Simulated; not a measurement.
**Cu2SO4 (layers cut from the bulk crystal): band gap by G0W0 on PBE**

How far does one-shot GW move the PBE gap of Cu2SO4 (layers cut from the bulk crystal)?

Program: an electronic-structure code. Level of theory: PBE, then G0W0 on it, plane waves, PAW. Results are calculated unless marked as measured.

In doubt: one-shot GW on d or f shells is unsure (step 3), so the values of those runs are not to be relied on.

### Step 1. The starting structure

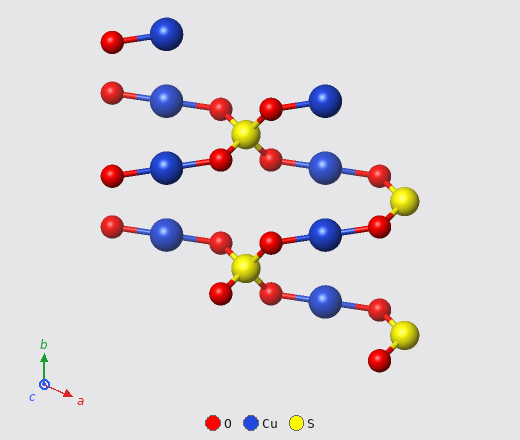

The cell as given, from above (oxygen red, copper blue, sulfur yellow). 2×2×1 cells are drawn.

The cell holds 7 atoms: 4 O, 2 Cu and 1 S. Cell: a = 5.799 Å, b = 4.504 Å, c = 26.800 Å, α = 90.0°, β = 90.0°, γ = 112.8°. It derives from Cu2SO4. Vacuum lies along c.

The structure was relaxed with PBE-D3(BJ). The runs that relaxed it are not among those shown. The default PAW set here is soft_2. Its files were made with PBE. The Coulomb interaction is cut off across the vacuum.

### Step 2. Bands along the symmetry lines

The cheap functional maps the bands first; the places of the edges decide which points the dearer methods must see.

This step: DFT, PBE, plane waves, PAW.

Input file input.yaml:

```yaml
crystal:
  lattice:
    - [5.799407734, 0.0114263167, 0.0]
    - [-1.7570961877, 4.1469332413, 0.0]
    - [0.0, 0.0, 26.8]
  atoms:
    - { symbol: O, position: [0.7236074709, 0.551295545, 0.4664803265] }
    - { symbol: O, position: [0.0400105291, 0.330513455, 0.4664803265] }
    - { symbol: Cu, position: [0.381809, 0.4409045, 0.4728832445] }
    - { symbol: S, position: [0.881809, 0.4409045, 0.4999999081] }
    - { symbol: Cu, position: [0.381809, 0.9409045, 0.5271190773] }
    - { symbol: O, position: [0.0400086704, 0.7095060197, 0.5335196735] }
    - { symbol: O, position: [0.7236093296, 0.1723029803, 0.5335196735] }
  periodic: [true, true, false]
kpoints:
  mp_grid: { grid: [4, 6, 1] }
  band_path:
    path: [[0, 0, 0], [0.5, 0, 0], [0.5, 0.5, 0], [0, 0.5, 0], [0, 0, 0]]
    npoints: 10
hamiltonian:
  xc: pbe
scf:
  occupations: { method: fermi_dirac, width: 0.02 }
  n_extra_bands: 6
output:
  eigenvalues: true
  write_density: true
  write_potential: true
  elf: true
  volumetric_format: npy
```

On the command line:

```console
> dft run input.yaml --threads 4 --pin off --max-ram 17510MiB --backend cpu --events-out ev --progress --plain --runs-dir out
```

Numbers of over 12 decimals in the logs are rounded to 6 here.

The log of the run:

```text
Warning: 2 symmetry operations that the atoms keep within the bar at which the run's group was sought (crystal.symmetry.tolerance 1.0e-5, or twice it) were not taken beside the 2 unitary ones that the detection took (of a slab, those that keep its plane). If the more symmetric cell is meant, write the vectors of crystal.lattice to more decimals, or, with the positions in fractional coordinates, give it by lengths and [...]
scf.n_extra_bands = 6 over 34 filled bands (N_el = 68.0): the run solves 40 bands
Engine: dft, aarch64-unknown-linux-gnu
Pseudopotentials: kind: paw
Pseudopotential: O, paw, valence charge 6, recommended cutoff 420 eV (normal), O.paw
Pseudopotential: Cu, paw, valence charge 19, recommended cutoff 420 eV (normal), Cu.paw
Pseudopotential: S, paw, valence charge 6, recommended cutoff 420 eV (normal), S.paw
Functional definition: PBE
  parameter kappa = 0.804
  parameter beta = 0.066725
  exchange = pbe_x(kappa = kappa, mu = beta*pi^2/3)
  correlation = pbe_c(beta = beta)
Crystal: 7 atoms, lattice volume = 645.072 Å³
Basis set: ecut = 420 eV, 12667 PW (Γ)
Bands: 40, of which v1, the nominal top of the filled ones, is band 34 counted from 1 (33 counted from 0)
Symmetry: 2 space group operations
Space group: P2 (ITA 3), of the structure as read, at distance tolerance 8.6e-5 Å
k-points: 14 of 24
Non-local potential: O, projectors of the file, l = 0: 2, l = 1: 2, l = 2: 1
Non-local potential: Cu, projectors of the file, l = 0: 3, l = 1: 2, l = 2: 3, l = 3: 1
Non-local potential: S, projectors of the file, l = 0: 2, l = 1: 2, l = 2: 2
PAW form: soft (Blöchl's): semilocal exchange-correlation on the pseudo side does not see the compensation charge
PAW one-centre angular grid: O, 110 points (default); XC on 64 Gauss nodes
PAW one-centre angular grid: Cu, 590 points (default); XC on 64 Gauss nodes
PAW one-centre angular grid: S, 110 points (default); XC on 64 Gauss nodes
Initial density: superposition of atomic densities (neutral atoms: chi_scale 0, normalization atom), corrected by the library's trained network
Initial wavefunctions: pseudopotential atomic-orbital guess
Functional: x = pbe(κ = 0.804, μ = 0.219515), c = pbe(β = 0.066725)
SCF iter   1: F=—  HF=-16418.072162 eV  |F-HF|=—  |Δ(HF+E_count)|=         —  Δρ=3.89e-3  dr2=7.11e-2  ethr=1.77e-3  ⟨swp⟩=15.1  Hψ=3737  notcnv=0
preconditioner: auto → Resta (q_TF=auto, 1.875 Å⁻¹)  ε∞=1.9  [insulator: Δε(μ)=2.183 eV  Ē_g=11.411 eV  σ=0.020 eV  W_gap=1.00  n_scr=76 (ndim 8)  ℏωp=10.5 eV  f_vac=0.825  D(μ)=0.00/eV (n_scr^D=0)  ε∞_Penn≈1.9  vacuum switching on, ρ_ref=9.4e-3 e/Å³]
SCF iter   2: F=—  HF=-16418.091345 eV  |F-HF|=—  |Δ(HF+E_count)|=   1.92e-2  Δρ=5.22e-3  dr2=9.89e-2  ethr=1.05e-4  ⟨swp⟩=4.9  Hψ=1467  notcnv=0  defer=25
SCF iter   3: F=—  HF=-16418.069887 eV  |F-HF|=—  |Δ(HF+E_count)|=   2.15e-2  Δρ=7.05e-4  dr2=2.26e-3  ethr=1.05e-4  ⟨swp⟩=3.9  Hψ=1154  notcnv=0  defer=25
SCF iter   4: F=—  HF=-16418.072475 eV  |F-HF|=—  |Δ(HF+E_count)|=   2.59e-3  Δρ=1.52e-4  dr2=1.32e-4  ethr=3.32e-6  ⟨swp⟩=2.8  Hψ=1084  notcnv=0  defer=26
SCF iter   5: F=—  HF=-16418.072633 eV  |F-HF|=—  |Δ(HF+E_count)|=   1.58e-4  Δρ=1.03e-4  dr2=4.55e-5  ethr=1.94e-7  ⟨swp⟩=3.3  Hψ=1184  notcnv=0  defer=26
SCF iter   6: F=—  HF=-16418.072670 eV  |F-HF|=—  |Δ(HF+E_count)|=   3.68e-5  Δρ=1.66e-4  dr2=1.29e-4  ethr=6.69e-8  ⟨swp⟩=2.1  Hψ=999  notcnv=0  defer=26  recentre
SCF iter   7: F=—  HF=-16418.072653 eV  |F-HF|=—  |Δ(HF+E_count)|=   1.61e-5  Δρ=4.13e-5  dr2=7.63e-6  ethr=6.69e-8  ⟨swp⟩=3.2  Hψ=1100  notcnv=0  defer=26
SCF iter   8: F=—  HF=-16418.072654 eV  |F-HF|=—  |Δ(HF+E_count)|=   4.50e-7  Δρ=5.55e-6  dr2=1.51e-7  ethr=1.12e-8  ⟨swp⟩=2.5  Hψ=764  notcnv=0  defer=26
SCF iter   9: F=-16418.072654 eV  HF=-16418.072654 eV  |F-HF|=1.53e-8  |Δ(HF+E_count)|=   8.15e-8  Δρ=3.03e-6  dr2=3.90e-8  ethr=1.47e-10  ⟨swp⟩=19.6  Hψ=2245  notcnv=0
SCF 1 converged in 9 iterations: F = -16418.072654 eV  dr2 = 3.90e-8
  greatest PAW one-centre occupation: 1.000 electrons in one spin orbital (limit 2), on the Cu atom at site 2 (counted from 0), in its partial waves of l = 0
NSCF: frozen V_eff on 41 k-points
WARN: The output density's exchange-correlation potential varies sharply where the density is thin. Do not read a vacuum level from v_tot or v_xc, or from such a field of the output density. On a cell that repeats whose density bears no net charge and no dipole along the vacuum's axis use v_es (v_loc + v_h of the components); under efield.dipole_correction with no amplitude use v_es + v_field, which holds any externa [...]
SCF converged after 9 iterations
Free energy (F): -16418.072654 eV
Harris-Foulkes:  -16418.072654 eV  (|F-HF|=1.53e-8)
Internal energy: -16418.072654 eV  (E = F + TS)
E sigma→0 (E₀):  -16418.072654 eV
Fermi energy:    -4.368652 eV
--- Per-component energies (eV) ---
  E_band       = -1981.195353
  E_kinetic    = 1419.488235
  E_local      = -112699.077041  (includes V_loc(G=0)·N_el)
  E_nonlocal   = 1017.415117
  E_hartree    = 55025.574508
  E_xc         = -566.193343
  E_vxc        = -688.400645  (∫ρ·V_xc dr)
  E_paw        = -4575.511381  (= ΣΔE_a)
  E_vpaw       = -1081.773042  (= ΣTr[D̂ρ^β])
  E_aug_tail   = 0.010263  (compensation charges beyond the density's cutoff)
  E_ewald      = 43960.220988
  E_smearing   = -0.000000  (= −TS)
  E_closure    = -0.000000  (closes the sum)
  Σ components = -16418.072654   (vs F -16418.072654, Δ=0.00e0)
--- Band table (eV; the first three rows and the last of 14) ---
  k-point 0: bands = [... 30 lower, -6.5223, -6.4369, -6.4250, -5.6996, -3.3196, -1.6413 (-1.6413°), -0.5350 (-0.5363°), -0.1447 (-0.1447°), ... 2 higher]
  k-point 1: bands = [... 30 lower, -6.5179, -6.4523, -6.2948, -5.6976, -3.1140, -1.4952 (-1.4952°), -0.8051 (-0.8050°), -0.4030 (-0.4035°), ... 2 higher]
  k-point 2: bands = [... 30 lower, -6.4556, -6.3573, -6.2021, -5.7684, -2.7016, -1.9025, -0.8967 (-0.8967°), -0.2966 (-0.2966°), ... 2 higher]
  k-point 13: bands = [... 30 lower, -6.4194, -6.2368, -6.0549, -6.0156, -2.6374, -2.0899, -0.6017, -0.3603, ... 2 higher]
  ° read free of the cell's end (the report's vacuum.weakly_bound_levels)
```

Wall time 25 s (4 threads of Arm Neoverse V1, shared host); peak memory 1.3 GiB; 95 s of CPU time.

Numbers from this step:

| Item | Value |
| --- | --- |
| filled bands | 34 |
| gap | 2.098 eV |
| valence top at | X |
| conduction bottom at | Γ |
| least direct gap | 2.380 eV |
| cell height | 26.80 Å |
| thickness between outer atoms | 1.797 Å |
| ionisation potential (top face) | 5.418 eV |
| electron affinity (top face) | 3.319 eV |

The gap is indirect, with the least direct gap 0.28 eV higher.

Electronic bands along the path, in eV, zero at the top of the highest nominally filled band:

| point | band 31 | band 32 | band 33 | band 34 | band 35 | band 36 | band 37 | band 38 |
| --- | --- | --- | --- | --- | --- | --- | --- | --- |
| Γ | -1.10 | -1.02 | -1.01 | -0.28 | 2.10 | 3.78 | 4.88 | 5.27 |
| X | -1.00 | -0.96 | -0.89 | 0.00 | 3.27 | 3.89 | 4.84 | 5.59 |
| S | -1.00 | -0.82 | -0.64 | -0.60 | 2.78 | 3.33 | 4.82 | 5.06 |
| Y | -1.00 | -0.82 | -0.64 | -0.60 | 2.78 | 3.33 | 4.82 | 5.06 |
| Γ | -1.10 | -1.02 | -1.01 | -0.28 | 2.10 | 3.78 | 4.88 | 5.27 |

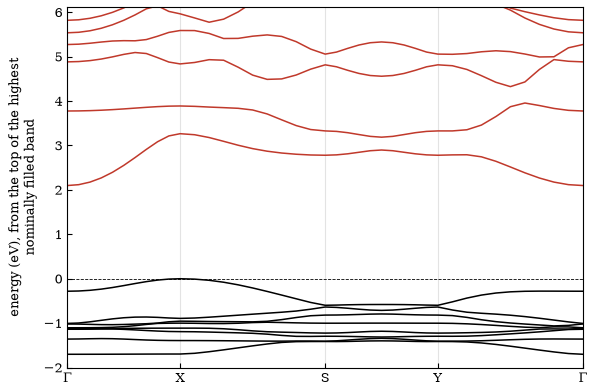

Electronic bands along the path; lines of filled and empty bands in two colours.

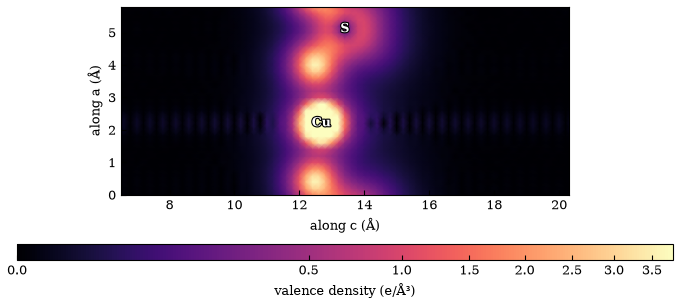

Valence density in the ca plane at fractional y = 0.441, with atoms of Cu and S within 0.2 Å of it. It is the smooth field of the valence electrons, not physical close to the nuclei. The colour scale is stretched toward low values. The far vacuum is left out of the map.

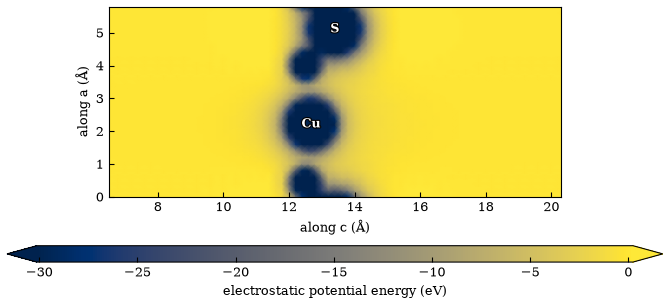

Electrostatic potential energy in the ca plane at fractional y = 0.441, with atoms of Cu and S within 0.2 Å of it. With pseudopotentials it is smooth inside the atoms' cores, unlike the true potential. The far vacuum is left out of the map.

### Step 3. The quasiparticle correction

G0W0 replaces the xc potential by the self-energy, built once from these orbitals. Only a window of levels is corrected, while the sums run over the empty bands that the input names.

This step: G0W0 on PBE, plane waves, PAW.

input.yaml, the sections that differ from step 2:

```yaml
kpoints:
  mp_grid: { grid: [2, 4, 1] }
scf:
  occupations: { method: fixed }
  convergence: { dr2_threshold: 1.0e-10 }
gw:
  n_empty_bands: 442
  ecut_chi: 45.0
  qp_bands: [v2, c2]
  qp_kpoints: band_edges
  screening: { model: contour_deformation }
# crystal, hamiltonian: as in step 2
# output: removed
```

The log of the run:

```text
[...]
Crystal: 7 atoms, lattice volume = 645.072 Å³
Basis set: ecut = 420 eV, 12667 PW (Γ)
Bands: 41, of which v1, the nominal top of the filled ones, is band 34 counted from 1 (33 counted from 0)
Symmetry: 2 space group operations
[...]
k-points: 6 of 8
[...]
SCF iter   1: F=—  HF=-16418.084876 eV  |F-HF|=—  |Δ(HF+E_count)|=         —  Δρ=3.64e-3  dr2=6.37e-2  ethr=1.77e-3  ⟨swp⟩=6.8  Hψ=1197  notcnv=0  defer=29
[...]
SCF iter  13: F=-16418.075986 eV  HF=-16418.075986 eV  |F-HF|=6.55e-11  |Δ(HF+E_count)|=  2.44e-10  Δρ=5.50e-8  dr2=1.18e-11  ethr=1.00e-12  ⟨swp⟩=24.8  Hψ=1427  notcnv=0
SCF 1 converged in 13 iterations: F = -16418.075986 eV  dr2 = 1.18e-11
[...]
NSCF: frozen V_eff on 6 k-points
G₀W₀ screening: q 1/6
[... further progress lines ...]
[...]
SCF converged after 13 iterations
Free energy (F): -16418.075986 eV
[...]
Internal energy: -16418.075986 eV  (E = F + TS)
E sigma→0 (E₀):  -16418.075986 eV
Fermi energy:    -5.420818 eV
[...]
--- Band table (eV; the first three rows and the last of 6) ---
  k-point 0: bands = [... 30 lower, -6.5248, -6.4393, -6.4281, -5.7027, -3.3214, -1.6418 (-1.6417°), -0.5357 (-0.5370°), -0.1455 (-0.1455°), ... 3 higher]
  k-point 1: bands = [... 30 lower, -6.4930, -6.4177, -6.2422, -5.7159, -2.9036, -1.5452, -1.0933 (-1.0933°), -0.3048 (-0.3049°), ... 3 higher]
  k-point 2: bands = [... 30 lower, -6.4227, -6.2392, -6.0576, -6.0185, -2.6387, -2.0912, -0.6023, -0.3608, ... 3 higher]
  k-point 5: bands = [... 30 lower, -6.4222, -6.2398, -6.0577, -6.0182, -2.6389, -2.0908, -0.6023, -0.3608, ... 3 higher]
  ° read free of the cell's end (the report's vacuum.weakly_bound_levels)
  °? not known for the slab's own: over its row's bound_up_to_ev there, or no deeper under its free states than its continued_xc_part_ev in size
--- G₀W₀: contour deformation, 6 samples at zero and on the imaginary axis and 1 off it, 8 q-points, 442 empty bands' worth ---
  eigenvalues of the whole cell's RPA ε∞ on this k-mesh (on a slab, of 1 + 4πα/V) = 1.1003, 1.3973, 1.4155; static W/v taken at q = 0 is 0.803108
  gw.qp_kpoints: band_edges: 6 of 6 stored k-points solved, in 1 pass; an edge of the gap read off the rows below is read off those points alone
  `?` marks the rows in doubt; gw_qp.tsv's column doubts and the gw_qp event give each row's grounds
    ik  band        ε_KS         Σx   Σc(E_QP)       V_xc       Z   E_QP_lin       E_QP  E_QP is
     0    33     -6.4281   -45.6822     7.6149   -36.3239  0.6631    -8.3975    -8.1715  root ?
     0    34     -5.7027   -40.0791     5.3658   -33.2437  0.7075    -7.2655    -7.1723  root
     0    35     -3.3214   -18.5441    -2.4203   -22.4301  0.7811    -1.8063    -1.8558  root
     0    36     -1.6418    -6.3805    -2.3523    -9.8841  0.8300    -0.4598    -0.4905  root
     1    33     -6.2422   -44.1899     7.4363   -34.9445  0.6778    -8.2677    -8.0513  root ?
     1    34     -5.7159   -40.1995     5.3699   -33.3680  0.7080    -7.2697    -7.1776  root
     1    35     -2.9036   -17.3262    -2.5863   -21.3970  0.7778    -1.3520    -1.4191  root
     1    36     -1.5452    -5.9645    -2.6976    -9.7761  0.8130    -0.4003    -0.4313  root
     2    33     -6.0576   -41.0028     6.1499   -33.2227  0.6951    -7.8365    -7.6878  root ?
     2    34     -6.0185   -41.2919     6.1881   -33.4473  0.6979    -7.8185    -7.6750  root ?
     2    35     -2.6387   -12.4462    -2.8698   -16.7160  0.7887    -1.1817    -1.2387  root
     2    36     -2.0912   -12.4232    -2.7845   -16.5886  0.7817    -0.6482    -0.7103  root
     3    33     -6.3138   -45.2269     7.6602   -35.7507  0.6711    -8.3661    -8.1298  root ?
     3    34     -5.4208   -38.6991     4.8811   -32.4195  0.7213    -6.8874    -6.8193  root
     3    35     -2.1541   -18.8401    -2.8810   -23.2933  0.7565    -0.4841    -0.5818  root
     3    36     -1.5288    -6.7711    -2.6885   -10.6528  0.8164    -0.3026    -0.3356  root
     4    33     -6.2194   -44.0167     7.3636   -34.8422  0.6798    -8.2424    -8.0303  root ?
     4    34     -5.6287   -39.8405     5.2325   -33.1548  0.7117    -7.1683    -7.0818  root
     4    35     -2.4899   -17.0312    -2.7543   -21.3190  0.7722    -0.8842    -0.9563  root
     4    36     -1.6189    -5.4422    -2.6672    -9.2059  0.8200    -0.4923    -0.5224  root
     5    33     -6.0577   -41.0067     6.1543   -33.2236  0.6952    -7.8379    -7.6866  root ?
     5    34     -6.0182   -41.2974     6.1995   -33.4420  0.6973    -7.8199    -7.6741  root ?
     5    35     -2.6389   -12.4471    -2.8647   -16.7144  0.7901    -1.1803    -1.2364  root
     5    36     -2.0908   -12.4228    -2.7784   -16.5903  0.7824    -0.6404    -0.7017  root
```

It took 2.9 min on 4 threads; peak memory 6.5 GiB; 11 min of CPU time.

Numbers from this step:

| Quantity | Value |
| --- | --- |
| bands summed | 476 |
| plane waves in the screening matrix | 447 |
| q-points in the mesh | 8 |
| G0W0 gap on the mesh | 4.964 eV |
| k of the valence top | -0.5, 0, 0 |
| k of the conduction bottom | 0, 0, 0 |
| starting gap on the mesh | 2.099 eV |
| Z at the valence top | 0.7213 |
| Z at the conduction bottom | 0.7811 |
| least direct G0W0 gap on the computed points | 5.316 eV |

The gap on the mesh goes from 2.10 eV to 4.96 eV, a correction of +2.86 eV. Between the two edge states, bare exchange in place of the xc potential would open the gap by 10.17 eV, and correlation takes back 7.30 eV.

Limits: finite bands, cutoff and mesh; coarse mesh for a sheet; d shell near the gap, gap tends to lie low. v1 is the top filled band, c1 the lowest empty one. The levels before and after the correction (eV, zero at the valence-band top of each column):

|  | conduction bottom | valence top |
| --- | --- | --- |
| Kohn-Sham | 2.10 | 0.00 |
| G0W0 | 4.96 | 0.00 |

|  | level | occupation | energy (eV) |
| --- | --- | --- | --- |
| Kohn-Sham | Γ v2 | 2 | -1.007 |
| Kohn-Sham | Γ v1 | 2 | -0.282 |
| Kohn-Sham | Γ c1 | 0 | 2.099 |
| Kohn-Sham | Γ c2 | 0 | 3.779 |
| Kohn-Sham | (-0.5 0 0) v2 | 2 | -0.893 |
| Kohn-Sham | (-0.5 0 0) v1 | 2 | 0.000 |
| Kohn-Sham | (-0.5 0 0) c1 | 0 | 3.267 |
| Kohn-Sham | (-0.5 0 0) c2 | 0 | 3.892 |
| G0W0 | Γ v2 | 2 | -1.352 |
| G0W0 | Γ v1 | 2 | -0.353 |
| G0W0 | Γ c1 | 0 | 4.964 |
| G0W0 | Γ c2 | 0 | 6.329 |
| G0W0 | (-0.5 0 0) v2 | 2 | -1.311 |
| G0W0 | (-0.5 0 0) v1 | 2 | 0.000 |
| G0W0 | (-0.5 0 0) c1 | 0 | 6.238 |
| G0W0 | (-0.5 0 0) c2 | 0 | 6.484 |

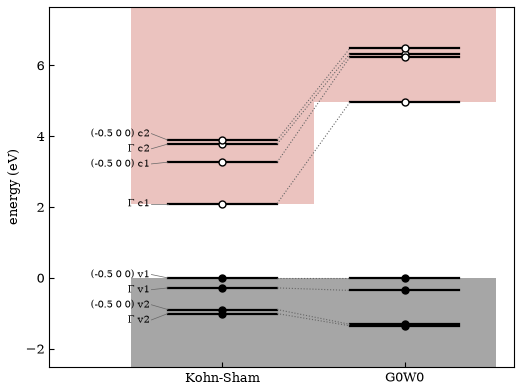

Levels before and after the correction. Shaded: valence and conduction bands. Filled marks are occupied levels, open marks empty ones.

The parts of the quasiparticle energy at the two band edges (eV; QP = start + Σx + Σc − Vxc):

| run | edge | start | Σx | Σc | Vxc | Z | QP |
| --- | --- | --- | --- | --- | --- | --- | --- |
| G0W0 | valence top | -5.42 | -38.70 | 4.88 | -32.42 | 0.72 | -6.82 |
| G0W0 | conduction bottom | -3.32 | -18.54 | -2.42 | -22.43 | 0.78 | -1.86 |

(Part 1 of 2 ends here.)

[Paths, hosts, dates, memory and timing lines, banners, echoed tables and standing remarks are left out of the program output.]

[Logs are printed without paths, hosts, clocks, repeated set-up lines and the standing remarks that a program may print on its own settings, such as how far it seeks lower states.]

[Runs of the session that timed out or met a known fault of the program may be left out.]

[Cells called generated may have been cut or substituted from an entry of the Crystallography Open Database or the Materials Project.]

[Hosts, paths, dates, database ids (printed as entryN), source tags and the programs' standing remarks are cut or masked in the printed files.]
